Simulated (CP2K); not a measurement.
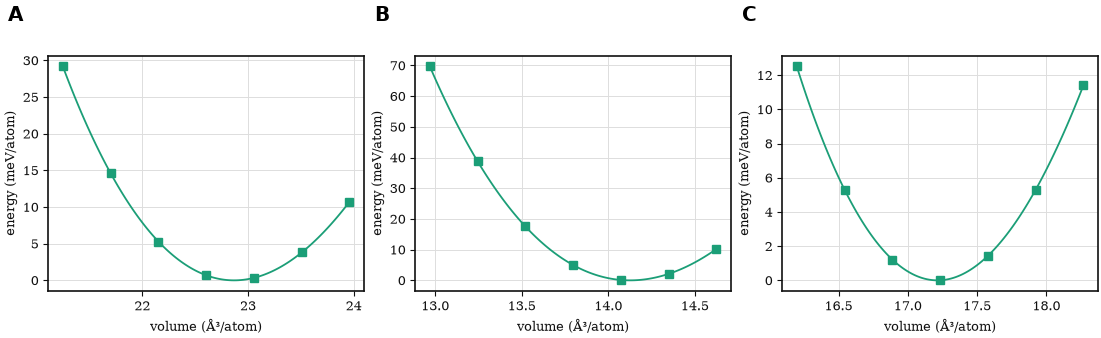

Each panel shows the energy against volume for one of these solids: Ba₂Tl₅V₃O₁₂, C2 (No. 5); FePt, P4/mmm (No. 123); MnS, R-3m (No. 166).

Method: DFT in Gaussian orbitals with a plane-wave density, collinear spins; energies at scaled volumes of the given cell, shape and fractions fixed, counted from the fit's minimum, third-order Birch-Murnaghan fit (CP2K 2026.2). Level: PBE, collinear spin.

Question: Match the panels to the solids.

Answer: A is Ba₂Tl₅V₃O₁₂ (energy from 0.34 meV/atom to 29.19 meV/atom, V0 22.87 Å³/atom, B0 71.5 GPa); B is FePt (energy from 0.14 meV/atom to 69.72 meV/atom, V0 14.13 Å³/atom, B0 199 GPa); C is MnS (energy from 0.02 meV/atom to 12.52 meV/atom, V0 17.21 Å³/atom, B0 61.6 GPa).

For Ba₂Tl₅V₃O₁₂, limits of the calculation: spin-orbit coupling left out, heavy elements; shape and atomic fractions are frozen while scaling, which makes layered, chain and framework solids too stiff.

For FePt, limits of the calculation: spin-orbit coupling left out, heavy elements; shape and atomic fractions are frozen while scaling, which makes layered, chain and framework solids too stiff.

For MnS, limits of the calculation: shape and atomic fractions are frozen while scaling, which makes layered, chain and framework solids too stiff.

Run times: 3 timed runs behind this (PBE equation of state; inputs of 2 to 22 atoms) took 7.5 to 21 min of wall time each, on 2 to 6 threads of various AMD EPYC, Arm Neoverse and Intel Xeon processors. The hosts were shared with other jobs, which can slow a run.
